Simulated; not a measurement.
# Geometry relaxation of YPt₃P (part 1 of 2)

The run: geometry relaxation of YPt₃P (P4/nmm, 10 atoms in the cell). Method and program: DFT PBEsol, scalar-relativistic, plane waves, PAW, no spin polarisation.

The structure derives from an entry of the Crystallography Open Database. It belongs to a series of runs on one base structure; here: Eu -> Y on all its sites, cell and atoms relaxed.

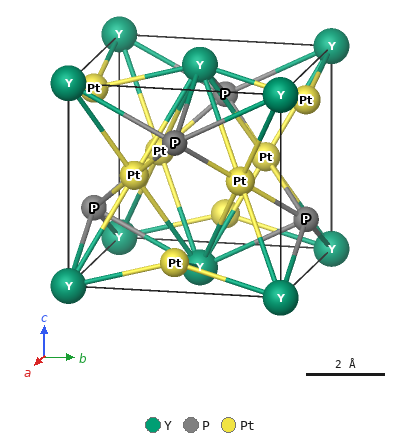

Fig. 1: The input geometry (ball-and-stick view of the cell of the calculation, seen slightly off an axis). An atom can appear more than once, as a periodic image.

Input file:
```yaml
crystal:
  lattice:
    - [5.6459219164, 0.0, 0.0]
    - [0.0, 5.6459219164, 0.0]
    - [0.0, 0.0, 5.3921835393]
  atoms:
    - { symbol: "Y", position: [0.0, 0.0, 0.0] }
    - { symbol: "Y", position: [0.5, 0.5, 0.0] }
    - { symbol: P, position: [0.0, 0.5, 0.7342185741] }
    - { symbol: P, position: [0.5, 0.0, 0.2657814259] }
    - { symbol: Pt, position: [0.0, 0.5, 0.1442044253] }
    - { symbol: Pt, position: [0.5, 0.0, 0.8557955747] }
    - { symbol: Pt, position: [0.25, 0.25, 0.5] }
    - { symbol: Pt, position: [0.25, 0.75, 0.5] }
    - { symbol: Pt, position: [0.75, 0.75, 0.5] }
    - { symbol: Pt, position: [0.75, 0.25, 0.5] }
basis:
  ecutwfc: 420
kpoints:
  mp_grid: { grid: [6, 6, 6] }
hamiltonian:
  xc: pbesol
scf:
  occupations: { method: gaussian, width: 0.05 }
output:
  forces: true
  stress: true
  eigenvalues: true
relax:
  adjacent_minimum: "off"
  f_tol: 0.01
  max_steps: 50
  cell: { stress_tol: 0.1 }
```

Launch command:
```bash
dft run input.yaml --threads 8 --pin off --max-ram 14336MiB --backend cpu --events-out ev --progress --plain --runs-dir out
```

Log:
```
Engine: dft, aarch64-unknown-linux-gnu
Pseudopotentials: kind: paw
Pseudopotential: Y, paw, valence charge 11, recommended cutoff 420 eV (normal), Y.paw
Pseudopotential: P, paw, valence charge 5, recommended cutoff 420 eV (normal), P.paw
Pseudopotential: Pt, paw, valence charge 18, recommended cutoff 420 eV (normal), Pt.paw
Functional definition: PBEsol
  exchange = pbesol_x
  correlation = pbesol_c
Crystal: 10 atoms, lattice volume = 171.884 Å³
Basis set: ecut = 420 eV, 3311 PW (Γ), exchange–correlation on 80×80×80 points (8 copies of the dense FFT grid, shifted against one another)
Bands: 84, of which v1, the nominal top of the filled ones, is band 70 counted from 1 (69 counted from 0)
Symmetry: 16 space group operations
Space group: P4/nmm (ITA 129), of the structure as read, at distance tolerance 5.6e-5 Å
k-points: 40 of 216
Non-local potential: Y, projectors of the file, l = 0: 3, l = 1: 2, l = 2: 2, l = 3: 1
Non-local potential: P, projectors of the file, l = 0: 2, l = 1: 2, l = 2: 2
Non-local potential: Pt, projectors of the file, l = 0: 3, l = 1: 2, l = 2: 2, l = 3: 1
PAW form: soft (Blöchl's): semilocal exchange-correlation on the pseudo side does not see the compensation charge
PAW frozen core: Y, regenerated for the run's functional, and the local potential with it (the file was generated under x = pbe(κ = 0.804, μ = 0.2195149727645171), c = pbe(β = 0.06672455060314922))
PAW frozen core: P, regenerated for the run's functional, and the local potential with it (the file was generated under x = pbe(κ = 0.804, μ = 0.2195149727645171), c = pbe(β = 0.06672455060314922))
PAW frozen core: Pt, regenerated for the run's functional, and the local potential with it (the file was generated under x = pbe(κ = 0.804, μ = 0.2195149727645171), c = pbe(β = 0.06672455060314922))
PAW one-centre angular grid: Y, 590 points (default); XC on 64 Gauss nodes
PAW one-centre angular grid: P, 110 points (default); XC on 64 Gauss nodes
PAW one-centre angular grid: Pt, 590 points (default); XC on 64 Gauss nodes
Initial density: superposition of atomic densities (neutral atoms: chi_scale 0, normalization atom), corrected by the library's trained network
Initial wavefunctions: pseudopotential atomic-orbital guess
Functional: x = pbesol(κ = 0.804, μ = 0.12345679012345678), c = pbesol(β = 0.046)
SCF iter   1: F=—  HF=-83383.361619 eV  |F-HF|=—  |Δ(HF+E_count)|=         —  Δρ=6.52e-3  dr2=9.63e-2  ethr=1.77e-3  ⟨swp⟩=6.1  Hψ=12270  notcnv=0  defer=38
preconditioner: auto → Kerker (q_TF=auto, 2.637 Å⁻¹)  [metal: Δε(μ)=0.027 eV  Ē_g=9.684 eV  σ=0.050 eV  W_gap=0.29  n_scr=56 (ndim 8)  ℏωp=26.6 eV  f_vac=0.000  D(μ)=4.79/eV (n_scr^D=30)]
SCF iter   2: F=—  HF=-83383.351015 eV  |F-HF|=—  |Δ(HF+E_count)|=   1.06e-2  Δρ=3.26e-3  dr2=2.67e-2  ethr=6.88e-5  ⟨swp⟩=1.8  Hψ=4016  notcnv=0  defer=137
SCF iter   3: F=—  HF=-83383.347394 eV  |F-HF|=—  |Δ(HF+E_count)|=   3.62e-3  Δρ=5.79e-4  dr2=9.98e-4  ethr=1.90e-5  ⟨swp⟩=2.0  Hψ=4206  notcnv=0  defer=137
SCF iter   4: F=—  HF=-83383.347206 eV  |F-HF|=—  |Δ(HF+E_count)|=   1.88e-4  Δρ=1.60e-4  dr2=1.20e-4  ethr=7.13e-7  ⟨swp⟩=2.0  Hψ=4514  notcnv=0  defer=137
SCF iter   5: F=—  HF=-83383.347193 eV  |F-HF|=—  |Δ(HF+E_count)|=   1.29e-5  Δρ=4.91e-5  dr2=5.66e-6  ethr=8.56e-8  ⟨swp⟩=2.0  Hψ=4081  notcnv=0  defer=137
SCF iter   6: F=—  HF=-83383.347151 eV  |F-HF|=—  |Δ(HF+E_count)|=   4.19e-5  Δρ=1.10e-5  dr2=2.46e-7  ethr=4.04e-9  ⟨swp⟩=2.0  Hψ=4426  notcnv=0  defer=137
SCF iter   7: F=-83383.347151 eV  HF=-83383.347151 eV  |F-HF|=1.47e-8  |Δ(HF+E_count)|=   4.17e-8  Δρ=2.96e-6  dr2=2.31e-8  ethr=7.14e-11  ⟨swp⟩=9.9  Hψ=14038  notcnv=0
SCF 1 converged in 7 iterations: F = -83383.347151 eV  dr2 = 2.31e-8
  greatest PAW one-centre occupation: 1.000 electrons in one spin orbital (limit 2), on the Pt atom at site 5 (counted from 0), in its partial waves of l = 0
relax step   1: F+E_penalty+E_count = -83383.34715126 eV  Δ(F+E_penalty+E_count) = +0.000e0 eV  max|allowed force component| = 2.980e-1 eV/Å  Δτ_max = 0.0000 Å  P = +0.206 GPa  Ω = 171.884 Å³  (7 SCF iters, dr2 threshold 1.00e-7 eV, accepted)
Crystal: 10 atoms, lattice volume = 170.839 Å³
Basis set: ecut = 420 eV, 3335 PW (Γ), exchange–correlation on 80×80×80 points (8 copies of the dense FFT grid, shifted against one another)
Initial density: handed on by an earlier stage of this run
Initial wavefunctions: those handed on with the density
iter 1 solved again at ethr=1.55e-5 eV; its pass at ethr=3.10e-3 eV (dr2=2.18e-2 eV) is discarded
SCF iter   1: F=—  HF=-83383.375178 eV  |F-HF|=—  |Δ(HF+E_count)|=         —  Δρ=2.99e-3  dr2=1.55e-2  ethr=1.55e-5  ⟨swp⟩=2.1  Hψ=15201  notcnv=0
preconditioner: auto → Kerker (q_TF=auto, 2.639 Å⁻¹)  [metal: Δε(μ)=0.012 eV  Ē_g=9.710 eV  σ=0.050 eV  W_gap=0.14  n_scr=56 (ndim 8)  ℏωp=26.7 eV  f_vac=0.000  D(μ)=5.39/eV (n_scr^D=32)]
SCF iter   2: F=—  HF=-83383.373293 eV  |F-HF|=—  |Δ(HF+E_count)|=   1.88e-3  Δρ=1.57e-3  dr2=5.05e-3  ethr=1.11e-5  ⟨swp⟩=1.0  Hψ=3360  notcnv=0
SCF iter   3: F=—  HF=-83383.372366 eV  |F-HF|=—  |Δ(HF+E_count)|=   9.28e-4  Δρ=2.24e-4  dr2=2.23e-4  ethr=3.61e-6  ⟨swp⟩=1.6  Hψ=3478  notcnv=0
SCF iter   4: F=—  HF=-83383.372303 eV  |F-HF|=—  |Δ(HF+E_count)|=   6.33e-5  Δρ=7.68e-5  dr2=1.93e-5  ethr=1.59e-7  ⟨swp⟩=1.9  Hψ=3925  notcnv=0
iter 5 did not close the SCF: its close was put off for the readings that it lacked (scf_convergence_deferred on its scf_iter line)
SCF iter   5: F=-83383.372298 eV  HF=-83383.372299 eV  |F-HF|=2.25e-7  |Δ(HF+E_count)|=   3.99e-6  Δρ=1.64e-5  dr2=5.01e-7  ethr=1.38e-8  ⟨swp⟩=2.1  Hψ=4648  notcnv=0
SCF iter   6: F=-83383.372298 eV  HF=-83383.372299 eV  |F-HF|=2.73e-8  |Δ(HF+E_count)|=   8.01e-8  Δρ=3.57e-6  dr2=4.31e-8  ethr=3.58e-10  ⟨swp⟩=3.5  Hψ=12620  notcnv=0
SCF 2 converged in 6 iterations: F = -83383.372298 eV  dr2 = 4.31e-8
relax step   2: F+E_penalty+E_count = -83383.37229848 eV  Δ(F+E_penalty+E_count) = -2.515e-2 eV  max|allowed force component| = 1.277e-1 eV/Å  Δτ_max = 0.0293 Å  P = +0.800 GPa  Ω = 170.839 Å³  energy of the carried Pulay correction = +3.049e-4 eV  (6 SCF iters, dr2 threshold 1.00e-6 eV, accepted)
Crystal: 10 atoms, lattice volume = 172.411 Å³
Basis set: ecut = 420 eV, 3367 PW (Γ), exchange–correlation on 80×80×80 points (8 copies of the dense FFT grid, shifted against one another)
iter 1 solved again at ethr=1.61e-5 eV; its pass at ethr=3.10e-3 eV (dr2=2.25e-2 eV) is discarded
SCF iter   1: F=—  HF=-83383.374864 eV  |F-HF|=—  |Δ(HF+E_count)|=         —  Δρ=2.68e-3  dr2=2.29e-2  ethr=1.61e-5  ⟨swp⟩=2.0  Hψ=13302  notcnv=0
preconditioner: auto → Resta (q_TF=auto, 2.635 Å⁻¹)  ε∞=8.5  [insulator: Δε(μ)=0.049 eV  Ē_g=9.672 eV  σ=0.050 eV  W_gap=0.50  n_scr=56 (ndim 8)  ℏωp=26.5 eV  f_vac=0.000  D(μ)=4.26/eV (n_scr^D=26)  ε∞_Penn≈8.5]
SCF iter   2: F=—  HF=-83383.371862 eV  |F-HF|=—  |Δ(HF+E_count)|=   3.00e-3  Δρ=1.26e-3  dr2=5.51e-3  ethr=1.61e-5  ⟨swp⟩=1.0  Hψ=3360  notcnv=0
preconditioner: auto → Kerker (q_TF=auto, 2.635 Å⁻¹)  [metal: Δε(μ)=0.046 eV  Ē_g=9.664 eV  σ=0.050 eV  W_gap=0.47  n_scr=56 (ndim 8)  ℏωp=26.5 eV  f_vac=0.000  D(μ)=4.45/eV (n_scr^D=26)]
SCF iter   3: F=—  HF=-83383.370884 eV  |F-HF|=—  |Δ(HF+E_count)|=   9.78e-4  Δρ=2.45e-4  dr2=1.93e-4  ethr=3.94e-6  ⟨swp⟩=1.7  Hψ=3619  notcnv=0
SCF iter   4: F=—  HF=-83383.370811 eV  |F-HF|=—  |Δ(HF+E_count)|=   7.33e-5  Δρ=5.75e-5  dr2=9.86e-6  ethr=1.38e-7  ⟨swp⟩=2.2  Hψ=4751  notcnv=0
iter 5 did not close the SCF: its close was put off for the readings that it lacked (scf_convergence_deferred on its scf_iter line)
SCF iter   5: F=-83383.370809 eV  HF=-83383.370809 eV  |F-HF|=2.21e-7  |Δ(HF+E_count)|=   1.36e-6  Δρ=1.63e-5  dr2=4.79e-7  ethr=7.04e-9  ⟨swp⟩=2.3  Hψ=4557  notcnv=0
SCF iter   6: F=-83383.370809 eV  HF=-83383.370809 eV  |F-HF|=2.43e-9  |Δ(HF+E_count)|=   6.01e-8  Δρ=3.55e-6  dr2=1.72e-8  ethr=3.42e-10  ⟨swp⟩=4.3  Hψ=13323  notcnv=0
SCF 3 converged in 6 iterations: F = -83383.370809 eV  dr2 = 1.72e-8
relax step   3: F+E_penalty+E_count = -83383.37080941 eV  Δ(F+E_penalty+E_count) = +1.489e-3 eV  max|allowed force component| = 1.116e-1 eV/Å  Δτ_max = 0.0152 Å  P = -1.089 GPa  Ω = 172.411 Å³  energy of the carried Pulay correction = -1.533e-4 eV  (6 SCF iters, dr2 threshold 1.00e-6 eV, rejected (line search))
Crystal: 10 atoms, lattice volume = 171.410 Å³
Basis set: ecut = 420 eV, 3343 PW (Γ), exchange–correlation on 80×80×80 points (8 copies of the dense FFT grid, shifted against one another)
iter 1 solved again at ethr=6.51e-6 eV; its pass at ethr=3.10e-3 eV (dr2=9.12e-3 eV) is discarded
SCF iter   1: F=—  HF=-83383.376751 eV  |F-HF|=—  |Δ(HF+E_count)|=         —  Δρ=1.66e-3  dr2=9.70e-3  ethr=6.51e-6  ⟨swp⟩=2.5  Hψ=13078  notcnv=0
preconditioner: auto → Kerker (q_TF=auto, 2.638 Å⁻¹)  [metal: Δε(μ)=0.018 eV  Ē_g=9.686 eV  σ=0.050 eV  W_gap=0.20  n_scr=56 (ndim 8)  ℏωp=26.6 eV  f_vac=0.000  D(μ)=5.12/eV (n_scr^D=32)]
SCF iter   2: F=—  HF=-83383.375715 eV  |F-HF|=—  |Δ(HF+E_count)|=   1.04e-3  Δρ=8.11e-4  dr2=2.92e-3  ethr=6.51e-6  ⟨swp⟩=1.0  Hψ=3362  notcnv=0
SCF iter   3: F=—  HF=-83383.375241 eV  |F-HF|=—  |Δ(HF+E_count)|=   4.74e-4  Δρ=1.83e-4  dr2=2.32e-4  ethr=2.08e-6  ⟨swp⟩=1.2  Hψ=3391  notcnv=0
SCF iter   4: F=—  HF=-83383.375193 eV  |F-HF|=—  |Δ(HF+E_count)|=   4.81e-5  Δρ=5.36e-5  dr2=9.65e-6  ethr=1.66e-7  ⟨swp⟩=1.7  Hψ=3557  notcnv=0
SCF iter   5: F=—  HF=-83383.375161 eV  |F-HF|=—  |Δ(HF+E_count)|=   3.15e-5  Δρ=1.05e-5  dr2=2.31e-7  ethr=6.89e-9  ⟨swp⟩=2.0  Hψ=4737  notcnv=0
SCF iter   6: F=—  HF=-83383.375161 eV  |F-HF|=—  |Δ(HF+E_count)|=   2.25e-8  Δρ=3.08e-6  dr2=2.64e-8  ethr=1.65e-10  ⟨swp⟩=2.4  Hψ=4775  notcnv=0
SCF iter   7: F=—  HF=-83383.375161 eV  |F-HF|=—  |Δ(HF+E_count)|=   5.73e-9  Δρ=9.15e-7  dr2=3.10e-9  ethr=1.88e-11  ⟨swp⟩=2.0  Hψ=4574  notcnv=0
SCF iter   8: F=-83383.375161 eV  HF=-83383.375161 eV  |F-HF|=1.89e-10  |Δ(HF+E_count)|=  6.40e-10  Δρ=3.10e-7  dr2=3.10e-10  ethr=1.00e-12  ⟨swp⟩=5.5  Hψ=12397  notcnv=0
SCF 4 converged in 8 iterations: F = -83383.375161 eV  dr2 = 3.10e-10
relax step   4: F+E_penalty+E_count = -83383.37516122 eV  Δ(F+E_penalty+E_count) = -2.863e-3 eV  max|allowed force component| = 1.532e-2 eV/Å  Δτ_max = 0.0075 Å  P = +0.099 GPa  Ω = 171.410 Å³  energy of the carried Pulay correction = +1.379e-4 eV  (8 SCF iters, accepted)
Crystal: 10 atoms, lattice volume = 171.497 Å³
iter 1 solved again at ethr=6.87e-8 eV; its pass at ethr=3.10e-3 eV (dr2=9.62e-5 eV) is discarded
SCF iter   1: F=—  HF=-83383.375265 eV  |F-HF|=—  |Δ(HF+E_count)|=         —  Δρ=2.04e-4  dr2=9.24e-5  ethr=6.87e-8  ⟨swp⟩=2.4  Hψ=12145  notcnv=0
preconditioner: auto → Kerker (q_TF=auto, 2.638 Å⁻¹)  [metal: Δε(μ)=0.040 eV  Ē_g=9.695 eV  σ=0.050 eV  W_gap=0.42  n_scr=56 (ndim 8)  ℏωp=26.6 eV  f_vac=0.000  D(μ)=4.81/eV (n_scr^D=30)]
SCF iter   2: F=—  HF=-83383.375241 eV  |F-HF|=—  |Δ(HF+E_count)|=   2.32e-5  Δρ=9.89e-5  dr2=2.62e-5  ethr=6.60e-8  ⟨swp⟩=1.0  Hψ=3360  notcnv=0
SCF iter   3: F=—  HF=-83383.375223 eV  |F-HF|=—  |Δ(HF+E_count)|=   1.81e-5  Δρ=2.09e-5  dr2=2.34e-6  ethr=1.87e-8  ⟨swp⟩=1.7  Hψ=3436  notcnv=0
SCF iter   4: F=—  HF=-83383.375223 eV  |F-HF|=—  |Δ(HF+E_count)|=   5.60e-7  Δρ=7.22e-6  dr2=1.68e-7  ethr=1.67e-9  ⟨swp⟩=1.9  Hψ=3790  notcnv=0
iter 5 did not close the SCF: its close was put off for the readings that it lacked (scf_convergence_deferred on its scf_iter line)
SCF iter   5: F=-83383.375223 eV  HF=-83383.375223 eV  |F-HF|=3.25e-9  |Δ(HF+E_count)|=   4.90e-8  Δρ=1.96e-6  dr2=6.46e-9  ethr=1.20e-10  ⟨swp⟩=2.0  Hψ=4735  notcnv=0
SCF iter   6: F=-83383.375223 eV  HF=-83383.375223 eV  |F-HF|=2.62e-10  |Δ(HF+E_count)|=   1.14e-9  Δρ=3.97e-7  dr2=4.94e-10  ethr=4.61e-12  ⟨swp⟩=3.4  Hψ=12171  notcnv=0
SCF 5 converged in 6 iterations: F = -83383.375223 eV  dr2 = 4.94e-10
relax step   5: F+E_penalty+E_count = -83383.37522260 eV  Δ(F+E_penalty+E_count) = -6.137e-5 eV  max|allowed force component| = 6.185e-3 eV/Å  Δτ_max = 0.0012 Å  P = +0.002 GPa  Ω = 171.497 Å³  energy of the carried Pulay correction = +1.126e-4 eV  (6 SCF iters, dr2 threshold 4.88e-8 eV, accepted)
Initial wavefunctions: pseudopotential atomic-orbital guess (no wavefunctions were taken with the density)
iter 1 solved again at ethr=1.51e-7 eV; its pass at ethr=3.10e-3 eV (dr2=2.12e-4 eV) is discarded
SCF iter   1: F=—  HF=-83383.375188 eV  |F-HF|=—  |Δ(HF+E_count)|=         —  Δρ=4.79e-5  dr2=2.63e-7  ethr=1.51e-7  ⟨swp⟩=3.2  Hψ=20882  notcnv=0
preconditioner: auto → Kerker (q_TF=auto, 2.638 Å⁻¹)  [metal: Δε(μ)=0.040 eV  Ē_g=9.694 eV  σ=0.050 eV  W_gap=0.42  n_scr=56 (ndim 8)  ℏωp=26.6 eV  f_vac=0.000  D(μ)=4.84/eV (n_scr^D=30)]
SCF iter   2: F=—  HF=-83383.375163 eV  |F-HF|=—  |Δ(HF+E_count)|=   2.53e-5  Δρ=2.41e-5  dr2=6.02e-8  ethr=1.88e-10  ⟨swp⟩=2.2  Hψ=6010  notcnv=0
SCF iter   3: F=—  HF=-83383.375163 eV  |F-HF|=—  |Δ(HF+E_count)|=   5.21e-7  Δρ=1.56e-6  dr2=8.98e-10  ethr=4.30e-11  ⟨swp⟩=2.1  Hψ=5902  notcnv=0
iter 4 did not close the SCF: its close was put off for the readings that it lacked (scf_convergence_deferred on its scf_iter line)
SCF iter   4: F=-83383.375163 eV  HF=-83383.375163 eV  |F-HF|=4.37e-11  |Δ(HF+E_count)|=   1.60e-9  Δρ=1.53e-7  dr2=6.34e-11  ethr=1.00e-12  ⟨swp⟩=1.6  Hψ=3429  notcnv=0
iter 5 did not close the SCF: its close was put off for the readings that it lacked (scf_convergence_deferred on its scf_iter line)
SCF iter   5: F=-83383.375163 eV  HF=-83383.375163 eV  |F-HF|=0.00e0  |Δ(HF+E_count)|=  1.46e-11  Δρ=4.64e-8  dr2=1.03e-11  ethr=1.00e-12  ⟨swp⟩=1.0  Hψ=3360  notcnv=0
iter 6 did not close the SCF: its close was put off for the readings that it lacked (scf_convergence_deferred on its scf_iter line)
SCF iter   6: F=-83383.375163 eV  HF=-83383.375163 eV  |F-HF|=1.46e-11  |Δ(HF+E_count)|=  1.46e-11  Δρ=1.50e-8  dr2=8.79e-13  ethr=1.00e-12  ⟨swp⟩=1.0  Hψ=3360  notcnv=0
iter 7 did not close the SCF: its close was put off for the readings that it lacked (scf_convergence_deferred on its scf_iter line)
SCF iter   7: F=-83383.375163 eV  HF=-83383.375163 eV  |F-HF|=2.91e-11  |Δ(HF+E_count)|=  1.46e-11  Δρ=3.84e-9  dr2=4.24e-14  ethr=1.00e-12  ⟨swp⟩=1.0  Hψ=3360  notcnv=0
SCF iter   8: F=-83383.375163 eV  HF=-83383.375163 eV  |F-HF|=5.82e-11  |Δ(HF+E_count)|=  2.91e-11  Δρ=9.76e-10  dr2=3.04e-15  ethr=1.00e-12  ⟨swp⟩=2.8  Hψ=8296  notcnv=0
SCF 6 converged in 8 iterations: F = -83383.375163 eV  dr2 = 3.04e-15
relax step   6: F+E_penalty+E_count = -83383.37516320 eV  Δ(F+E_penalty+E_count) = +5.940e-5 eV  max|allowed force component| = 6.264e-3 eV/Å  Δτ_max = 0.0000 Å  P = +0.002 GPa  Ω = 171.497 Å³  stress off target by 1.19e-2 GPa  SCF on the basis re-selected at this cell (its energy is not comparable with the rows above)  (8 SCF iters)
```

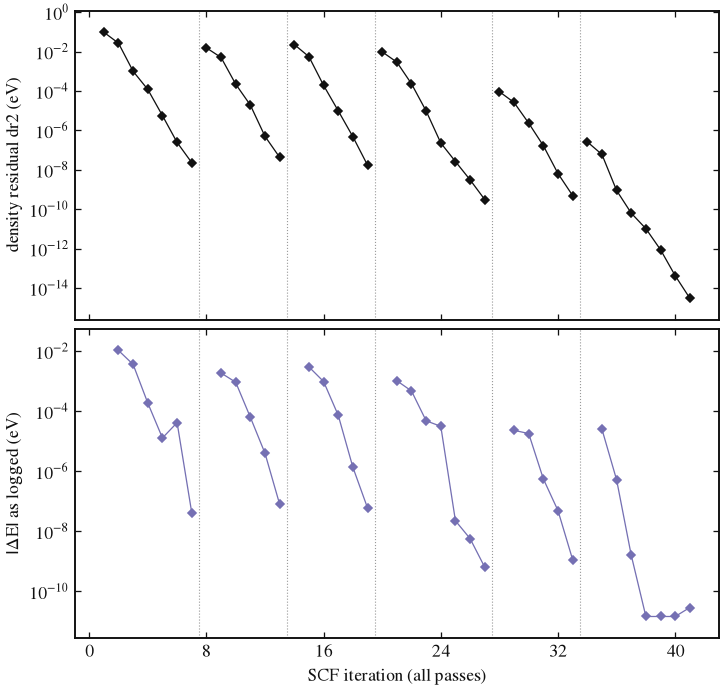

Fig. 2: Convergence of the self-consistent field: density residual dr2 and size of the energy change against the SCF iteration. The dotted lines part the SCF passes of the relaxation: geometry steps, rejected trials and re-solves on a re-selected basis. The 6 passes take 6 to 8 iterations each, 41 in all.

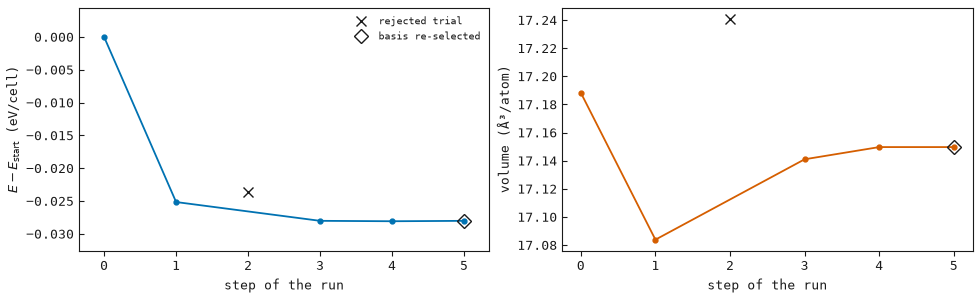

Fig. 3: Progress of the relaxation, step by step (the first geometry is step 0 here and step 1 in the log).

Timing: the PBEsol cell relaxation behind this (10 atoms in its input) took 36 s of wall time on 8 threads of Arm Neoverse V1, with a peak memory of 1.1 GiB. The host was shared, so the time is rough. The program was a development build.
